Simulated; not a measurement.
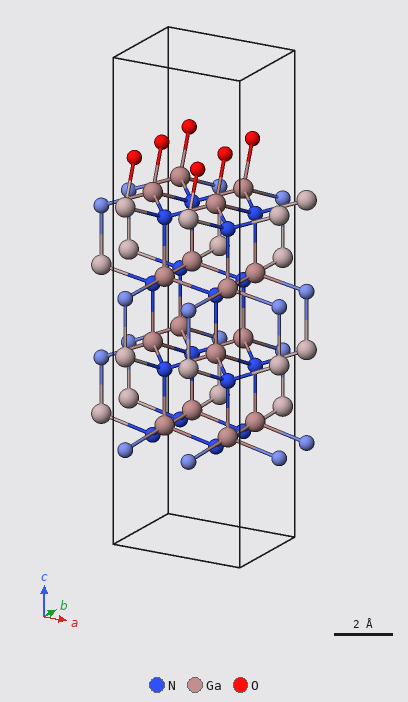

Fig. 1: The starting structure (ball-and-stick view of the 2 × 2 repeat of the cell, with the vacuum cut short, seen slightly off an axis; neighbours outside the cell are drawn fainter). An atom can appear more than once, as a periodic image. Near neighbours in the periodic cell (some may lie outside the picture): N has 3 Ga at 1.97 Å; Ga has 4 N at 1.94 to 2.09 Å; N has 4 Ga at 1.94 to 2.09 Å; Ga has 3 N at 1.94 Å and 1 O at 1.90 Å; O has 1 Ga at 1.90 Å.

**Run report: Ga4N4O, geometry relaxation (part 1 of 3)**

Ga4N4O (slab, 9 atoms in the cell), computed with DFT PBE, scalar-relativistic, plane waves, PAW, PAW set soft_1, spin-polarised.

The structure derives from an entry of the Crystallography Open Database. The input holds or restrains some coordinates. Forces given for the steps count only the free coordinates. Figures and captions count atoms from 1; the log counts them from 0 in places.

### The input
```yaml
crystal:
  lattice:
    - [3.2186527295, 0.0, 0.0]
    - [-1.6093263648, 2.7874350297, 0.0]
    - [0.0, 0.0, 24.0281843518]
  atoms:
    - { symbol: "N", position: [0.3333333333, 0.6666666667, 0.1664711716] }
    - { symbol: Ga, position: [0.6666666667, 0.3333333333, 0.1933710436] }
    - { symbol: "N", position: [0.6666666667, 0.3333333333, 0.2755823724] }
    - { symbol: Ga, position: [0.3333333333, 0.6666666667, 0.3024822443] }
    - { symbol: "N", position: [0.3333333333, 0.6666666667, 0.3877397629] }
    - { symbol: Ga, position: [0.6666666667, 0.3333333333, 0.4109598618] }
    - { symbol: "N", position: [0.6666666667, 0.3333333333, 0.497742684] }
    - { symbol: Ga, position: [0.3333333333, 0.6666666667, 0.5213953817] }
    - { symbol: O, position: [0.3333333333, 1.0, 0.5867723212], spin: 2.0 }
basis:
  ecutwfc: 420
kpoints:
  mp_grid: { grid: [9, 9, 1] }
hamiltonian:
  xc: pbe
  pseudopotentials: { kind: paw, paw: { folder: soft_1 } }
scf:
  occupations: { method: gaussian, width: 0.05 }
output:
  forces: true
  eigenvalues: true
  populations: true
magnetization:
  spin_polarized: true
relax:
  adjacent_minimum: "off"
  f_tol: 0.025
  max_steps: 16
  constraints: [{ sites: [0, 1, 2, 3, 4, 5, 6, 7] }, { sites: [8], fix: xy }]
efield:
  axis: 3
  dipole_correction: true
  ramp_width: 0.04
```

Hardware: 2 threads of Intel Xeon @ 2.50GHz (Skylake/Cascade Lake), 189 GiB of memory available, shared host.

Launch command:
```bash
dft run input.yaml --threads 2 --pin off --max-ram 6144MiB --backend cpu --events-out ev --progress --plain --runs-dir out
```

### Output
```
Engine: dft, x86_64-unknown-linux-gnu
Pseudopotentials: kind: paw
Pseudopotential: N, paw, valence charge 5, recommended cutoff 420 eV (normal), [file]
Pseudopotential: Ga, paw, valence charge 13, recommended cutoff 420 eV (normal), [file]
Pseudopotential: O, paw, valence charge 6, recommended cutoff 420 eV (normal), [file]
Functional definition: PBE
  parameter kappa = 0.804
  parameter beta = 0.06672455060314922
  exchange = pbe_x(kappa = kappa, mu = beta*pi^2/3)
  correlation = pbe_c(beta = beta)
Crystal: 9 atoms, lattice volume = 215.576 Å³
Basis set: ecut = 420 eV, 4317 PW (Γ), exchange–correlation on 48×48×324 points (8 copies of the dense FFT grid, shifted against one another)
Bands: 49, of which v1, the nominal top of the filled ones, is band 39 counted from 1 (38 counted from 0)
Symmetry: 1 space group operations
k-points: 41 of 81 (time reversal used)
Non-local potential: N, projectors of the file, l = 0: 2, l = 1: 2, l = 2: 1
Non-local potential: Ga, projectors of the file, l = 0: 2, l = 1: 2, l = 2: 3, l = 3: 1
Non-local potential: O, projectors of the file, l = 0: 2, l = 1: 2, l = 2: 1
PAW form: soft (Blöchl's): semilocal exchange-correlation on the pseudo side does not see the compensation charge
PAW one-centre angular grid: N, 110 points (default); XC on 64 Gauss nodes
PAW one-centre angular grid: Ga, 590 points (default); XC on 64 Gauss nodes
PAW one-centre angular grid: O, 110 points (default); XC on 64 Gauss nodes
Initial density: superposition of atomic densities (neutral atoms: chi_scale 0, normalization atom)
Starting moments: Σ|m| = 2 μB on 1 of 9 sites
Initial wavefunctions: pseudopotential atomic-orbital guess
Functional: x = pbe(κ = 0.804, μ = 0.2195149727645171), c = pbe(β = 0.06672455060314922)
SCF iter   1: F=—  HF=-17240.374434 eV  |F-HF|=—  |Δ(HF+E_count)|=         —  Δρ=5.66e-2 (↑5.61e-2 ↓5.66e-2)  dr2=5.28e1  dr2_m=2.34e-1  M=2.000 μB ∫|m|=2.052 μB  β_m=0.30  ethr=3.10e-3  p=-0.000 e·Å  D=-9.78e-8 V/Å  ΔV_dip=0.00 eV  dr2_dipole=1.86e1  V_vac-E_F(+/−)=9.43/9.43 eV  ⟨swp⟩=7.5  Hψ=17284  notcnv=0  defer=18
efield: sawtooth ramp at fractional position 0.8566 (placed from the atoms, in the widest stretch of the axis that holds none; the zero of the levels goes with the place), width 0.0400; the density the first Hamiltonian is built on has a dipole p = -0.000 e·Å; the dipole correction subtracts the counter field D = -9.78e-8 V/Å, which shifts the + side's vacuum level by +0.00 eV against the − side's; the planar-averaged density in the ramp window peaks in size at 1.3e-6 e/Å³
preconditioner: auto → LDOS  [metal: Δε(μ)=0.012 eV  Ē_g=15.201 eV  σ=0.050 eV  W_gap=0.13  n_scr=34 (ndim 8)  ℏωp=22.3 eV  f_vac=0.478  D(μ)=2.22/eV (n_scr^D=10)]
spin=Collinear: LDOS preconditioning applied to the charge; magnetization (m = ρ↑ − ρ↓) channel mixes plain (no charge-response kernel on spin).
SCF iter   2: F=—  HF=-17259.128518 eV  |F-HF|=—  |Δ(HF+E_count)|=    1.88e1  Δρ=1.03e-1 (↑7.29e-2 ↓1.03e-1)  dr2=9.19e2  dr2_m=2.77e0  M=0.217 μB ∫|m|=0.456 μB  β_m=0.30  ethr=3.10e-3  p=0.531 e·Å  D=4.46e-1 V/Å  ΔV_dip=-10.70 eV  dr2_dipole=5.71e2  V_vac-E_F(+/−)=2.64/13.35 eV  ⟨swp⟩=5.3  Hψ=10121  notcnv=0  defer=252  κ⁻¹=1.0e0(r=1)
SCF iter   3: F=—  HF=-17236.332967 eV  |F-HF|=—  |Δ(HF+E_count)|=    2.28e1  Δρ=6.76e-2 (↑3.51e-2 ↓6.76e-2)  dr2=1.02e2  dr2_m=1.34e0  M=0.011 μB ∫|m|=0.310 μB  β_m=0.30  ethr=3.10e-3  p=0.089 e·Å  D=7.51e-2 V/Å  ΔV_dip=-1.80 eV  dr2_dipole=7.03e1  V_vac-E_F(+/−)=7.69/9.49 eV  ⟨swp⟩=3.5  Hψ=8703  notcnv=0  defer=290  κ⁻¹=8.0e-3(r=2)
SCF iter   4: F=—  HF=-17234.299739 eV  |F-HF|=—  |Δ(HF+E_count)|=    2.03e0  Δρ=3.78e-2 (↑2.82e-2 ↓3.78e-2)  dr2=2.62e1  dr2_m=4.92e-1  M=1.799 μB ∫|m|=1.820 μB  β_m=1.00  ethr=3.10e-3  p=-0.006 e·Å  D=-5.01e-3 V/Å  ΔV_dip=0.12 eV  dr2_dipole=1.45e1  V_vac-E_F(+/−)=9.14/9.02 eV  ⟨swp⟩=2.8  Hψ=8530  notcnv=0  defer=259  κ⁻¹=1.5e-3(r=3)
SCF iter   5: F=—  HF=-17233.267815 eV  |F-HF|=—  |Δ(HF+E_count)|=    1.03e0  Δρ=1.70e-2 (↑1.58e-2 ↓1.70e-2)  dr2=8.95e0  dr2_m=1.52e-2  M=1.760 μB ∫|m|=1.824 μB  β_m=0.30  ethr=3.10e-3  p=-0.005 e·Å  D=-4.52e-3 V/Å  ΔV_dip=0.11 eV  dr2_dipole=5.63e0  V_vac-E_F(+/−)=8.48/8.37 eV  ⟨swp⟩=2.2  Hψ=6984  notcnv=0  defer=263  κ⁻¹=2.3e-4(r=4)
SCF iter   6: F=—  HF=-17233.174875 eV  |F-HF|=—  |Δ(HF+E_count)|=   9.29e-2  Δρ=1.33e-2 (↑8.76e-3 ↓1.33e-2)  dr2=2.70e-1  dr2_m=1.47e-1  M=1.354 μB ∫|m|=1.459 μB  β_m=0.30  ethr=3.10e-3  p=-0.002 e·Å  D=-1.98e-3 V/Å  ΔV_dip=0.05 eV  dr2_dipole=7.80e-2  V_vac-E_F(+/−)=8.04/7.99 eV  ⟨swp⟩=2.0  Hψ=4208  notcnv=0  defer=255  κ⁻¹=3.9e-5(r=5)
SCF iter   7: F=—  HF=-17233.244162 eV  |F-HF|=—  |Δ(HF+E_count)|=   6.93e-2  Δρ=1.73e-2 (↑5.53e-3 ↓1.73e-2)  dr2=2.38e0  dr2_m=2.00e-1  M=1.257 μB ∫|m|=1.375 μB  β_m=0.30  ethr=3.46e-4  p=-0.010 e·Å  D=-8.53e-3 V/Å  ΔV_dip=0.21 eV  dr2_dipole=1.72e0  V_vac-E_F(+/−)=7.98/7.77 eV  ⟨swp⟩=2.4  Hψ=5702  notcnv=0  defer=231  κ⁻¹=5.9e-6(r=6)
SCF iter   8: F=—  HF=-17233.269862 eV  |F-HF|=—  |Δ(HF+E_count)|=   2.57e-2  Δρ=9.94e-3 (↑4.27e-3 ↓9.94e-3)  dr2=5.54e-1  dr2_m=9.27e-2  M=1.572 μB ∫|m|=1.668 μB  β_m=1.00  ethr=3.46e-4  p=-0.026 e·Å  D=-2.17e-2 V/Å  ΔV_dip=0.52 eV  dr2_dipole=3.99e-1  V_vac-E_F(+/−)=8.16/7.64 eV  ⟨swp⟩=2.0  Hψ=6065  notcnv=0  defer=231  κ⁻¹=1.5e-6(r=7)
SCF iter   9: F=—  HF=-17233.409998 eV  |F-HF|=—  |Δ(HF+E_count)|=   1.40e-1  Δρ=2.03e-2 (↑3.89e-3 ↓2.03e-2)  dr2=6.02e0  dr2_m=2.26e-1  M=1.810 μB ∫|m|=1.934 μB  β_m=0.30  ethr=3.46e-4  p=-0.031 e·Å  D=-2.59e-2 V/Å  ΔV_dip=0.62 eV  dr2_dipole=4.39e0  V_vac-E_F(+/−)=8.09/7.46 eV  ⟨swp⟩=2.0  Hψ=7816  notcnv=0  defer=233  κ⁻¹=9.7e-7(r=8)
SCF iter  10: F=—  HF=-17233.469816 eV  |F-HF|=—  |Δ(HF+E_count)|=   5.98e-2  Δρ=1.95e-2 (↑4.69e-3 ↓1.95e-2)  dr2=6.27e0  dr2_m=1.85e-1  M=1.944 μB ∫|m|=2.062 μB  β_m=1.20  ethr=3.46e-4  p=-0.037 e·Å  D=-3.13e-2 V/Å  ΔV_dip=0.75 eV  dr2_dipole=4.60e0  V_vac-E_F(+/−)=8.11/7.35 eV  ⟨swp⟩=1.8  Hψ=4370  notcnv=0  defer=233
Mixer restart at iter 10: flushing history
spin-set hold released at iteration 10 (site moments contracting): the magnetisation degrees of freedom join the quasi-Newton model from the next iteration; the mixer history was flushed
SCF iter  11: F=—  HF=-17233.466104 eV  |F-HF|=—  |Δ(HF+E_count)|=   3.71e-3  Δρ=1.02e-2 (↑9.66e-3 ↓1.02e-2)  dr2=5.52e0  dr2_m=3.09e-3  M=2.000 μB ∫|m|=2.128 μB  β_m=0.37  ethr=3.46e-4  p=-0.060 e·Å  D=-5.06e-2 V/Å  ΔV_dip=1.22 eV  dr2_dipole=4.09e0  V_vac-E_F(+/−)=8.22/7.01 eV  ⟨swp⟩=2.7  Hψ=7989  notcnv=0  defer=256
density mixer auto → msr1: a metal under ldos (density of states about μ 0.49 of a free-electron gas's, 34 screened modes)
SCF iter  12: F=—  HF=-17232.933361 eV  |F-HF|=—  |Δ(HF+E_count)|=   5.33e-1  Δρ=1.73e-2 (↑1.65e-2 ↓1.73e-2)  dr2=3.61e-1  dr2_m=5.39e-1  M=1.977 μB ∫|m|=2.176 μB  β_m=0.53  ethr=3.46e-4  p=-0.152 e·Å  D=-1.27e-1 V/Å  ΔV_dip=3.06 eV  dr2_dipole=6.27e-4  V_vac-E_F(+/−)=8.82/5.76 eV  ⟨swp⟩=3.8  Hψ=8532  notcnv=0  defer=344
SCF iter  13: F=—  HF=-17233.445631 eV  |F-HF|=—  |Δ(HF+E_count)|=   5.12e-1  Δρ=3.14e-2 (↑6.85e-3 ↓3.14e-2)  dr2=1.12e1  dr2_m=7.14e-1  M=2.000 μB ∫|m|=2.207 μB  β_m=0.42  ethr=3.46e-4  p=-0.131 e·Å  D=-1.10e-1 V/Å  ΔV_dip=2.64 eV  dr2_dipole=8.04e0  V_vac-E_F(+/−)=8.95/6.31 eV  ⟨swp⟩=2.7  Hψ=8440  notcnv=0  defer=345  recentre
SCF iter  14: F=—  HF=-17233.287614 eV  |F-HF|=—  |Δ(HF+E_count)|=   1.58e-1  Δρ=9.49e-3 (↑9.49e-3 ↓6.96e-3)  dr2=2.74e-1  dr2_m=1.21e-1  M=2.000 μB ∫|m|=2.147 μB  β_m=0.86  ethr=3.46e-4  p=-0.107 e·Å  D=-8.96e-2 V/Å  ΔV_dip=2.15 eV  dr2_dipole=1.48e-1  V_vac-E_F(+/−)=8.56/6.41 eV  ⟨swp⟩=2.6  Hψ=4562  notcnv=0  defer=364
SCF iter  15: F=—  HF=-17233.435752 eV  |F-HF|=—  |Δ(HF+E_count)|=   1.48e-1  Δρ=1.28e-2 (↑1.94e-3 ↓1.28e-2)  dr2=2.62e0  dr2_m=8.33e-2  M=2.000 μB ∫|m|=2.138 μB  β_m=0.71  ethr=3.46e-4  p=-0.104 e·Å  D=-8.75e-2 V/Å  ΔV_dip=2.10 eV  dr2_dipole=1.88e0  V_vac-E_F(+/−)=8.48/6.38 eV  ⟨swp⟩=2.5  Hψ=8078  notcnv=0  defer=324  recentre
SCF iter  16: F=—  HF=-17233.412633 eV  |F-HF|=—  |Δ(HF+E_count)|=   2.31e-2  Δρ=1.28e-3 (↑8.13e-4 ↓1.28e-3)  dr2=1.39e-2  dr2_m=1.41e-3  M=2.000 μB ∫|m|=2.121 μB  β_m=0.75  ethr=3.46e-4  p=-0.084 e·Å  D=-7.03e-2 V/Å  ΔV_dip=1.69 eV  dr2_dipole=4.22e-3  V_vac-E_F(+/−)=8.30/6.61 eV  ⟨swp⟩=2.4  Hψ=4569  notcnv=0  defer=323
SCF iter  17: F=—  HF=-17233.413556 eV  |F-HF|=—  |Δ(HF+E_count)|=   9.23e-4  Δρ=5.45e-4 (↑4.50e-4 ↓5.45e-4)  dr2=5.06e-3  dr2_m=2.36e-4  M=2.000 μB ∫|m|=2.120 μB  β_m=0.80  ethr=1.79e-5  p=-0.082 e·Å  D=-6.90e-2 V/Å  ΔV_dip=1.66 eV  dr2_dipole=1.45e-3  V_vac-E_F(+/−)=8.31/6.65 eV  ⟨swp⟩=2.1  Hψ=6108  notcnv=0  defer=295
SCF iter  18: F=—  HF=-17233.413720 eV  |F-HF|=—  |Δ(HF+E_count)|=   1.64e-4  Δρ=2.92e-4 (↑2.73e-4 ↓2.92e-4)  dr2=1.29e-3  dr2_m=1.65e-5  M=2.000 μB ∫|m|=2.122 μB  β_m=0.70  ethr=6.48e-6  p=-0.082 e·Å  D=-6.87e-2 V/Å  ΔV_dip=1.65 eV  dr2_dipole=4.63e-6  V_vac-E_F(+/−)=8.30/6.65 eV  ⟨swp⟩=2.5  Hψ=6042  notcnv=0  defer=295
SCF iter  19: F=—  HF=-17233.413617 eV  |F-HF|=—  |Δ(HF+E_count)|=   1.03e-4  Δρ=2.39e-4 (↑1.36e-4 ↓2.39e-4)  dr2=6.11e-4  dr2_m=1.21e-5  M=2.000 μB ∫|m|=2.122 μB  β_m=0.70  ethr=1.65e-6  p=-0.081 e·Å  D=-6.83e-2 V/Å  ΔV_dip=1.64 eV  dr2_dipole=1.81e-4  V_vac-E_F(+/−)=8.30/6.66 eV  ⟨swp⟩=2.7  Hψ=6893  notcnv=0  defer=295
SCF iter  20: F=—  HF=-17233.413619 eV  |F-HF|=—  |Δ(HF+E_count)|=   1.61e-6  Δρ=2.81e-4 (↑9.99e-5 ↓2.81e-4)  dr2=8.73e-4  dr2_m=3.85e-5  M=2.000 μB ∫|m|=2.122 μB  β_m=0.63  ethr=7.83e-7  p=-0.081 e·Å  D=-6.83e-2 V/Å  ΔV_dip=1.64 eV  dr2_dipole=5.71e-4  V_vac-E_F(+/−)=8.29/6.65 eV  ⟨swp⟩=2.4  Hψ=6050  notcnv=0  defer=295
SCF iter  21: F=—  HF=-17233.413608 eV  |F-HF|=—  |Δ(HF+E_count)|=   1.05e-5  Δρ=2.41e-4 (↑5.41e-5 ↓2.41e-4)  dr2=8.34e-4  dr2_m=2.84e-5  M=2.000 μB ∫|m|=2.122 μB  β_m=0.74  ethr=7.83e-7  p=-0.082 e·Å  D=-6.84e-2 V/Å  ΔV_dip=1.64 eV  dr2_dipole=5.99e-4  V_vac-E_F(+/−)=8.29/6.65 eV  ⟨swp⟩=1.2  Hψ=3753  notcnv=0  defer=295
SCF iter  22: F=—  HF=-17233.413598 eV  |F-HF|=—  |Δ(HF+E_count)|=   1.02e-5  Δρ=1.29e-4 (↑3.28e-5 ↓1.29e-4)  dr2=2.38e-4  dr2_m=8.78e-6  M=2.000 μB ∫|m|=2.123 μB  β_m=0.75  ethr=7.83e-7  p=-0.082 e·Å  D=-6.88e-2 V/Å  ΔV_dip=1.65 eV  dr2_dipole=1.74e-4  V_vac-E_F(+/−)=8.30/6.64 eV  ⟨swp⟩=1.1  Hψ=3756  notcnv=0  defer=295
SCF iter  23: F=-17233.413586 eV  HF=-17233.413594 eV  |F-HF|=8.63e-6  |Δ(HF+E_count)|=   3.44e-6  Δρ=2.30e-5 (↑1.57e-5 ↓2.30e-5)  dr2=6.53e-6  dr2_m=5.19e-7  M=2.000 μB ∫|m|=2.122 μB  ethr=2.00e-8  p=-0.082 e·Å  D=-6.91e-2 V/Å  ΔV_dip=1.66 eV  dr2_dipole=4.15e-6  V_vac-E_F(+/−)=8.30/6.64 eV  ⟨swp⟩=14.4  Hψ=21607  notcnv=0
SCF 1 converged in 23 iterations: F = -17233.413586 eV  dr2 = 6.53e-6
  greatest PAW one-centre occupation: 0.996 electrons in one spin orbital (limit 2), on the Ga atom at site 7 (counted from 0), in its partial waves of l = 2
relax step   1: F+E_penalty+E_count = -17233.41358586 eV  Δ(F+E_penalty+E_count) = +0.000e0 eV  max|allowed force component| = 1.143e-1 eV/Å  Δτ_max = 0.0000 Å  (23 SCF iters, dr2 threshold 1.56e-5 eV, accepted)
Initial density: handed on by an earlier stage of this run
Starting moments: Σ|m| = 2 μB on 1 of 9 sites; this step starts from the density that it was given
Initial wavefunctions: those handed on with the density
iter 1 solved again at ethr=2.89e-6 eV; its pass at ethr=3.10e-3 eV (dr2=2.25e-3 eV) is discarded
```
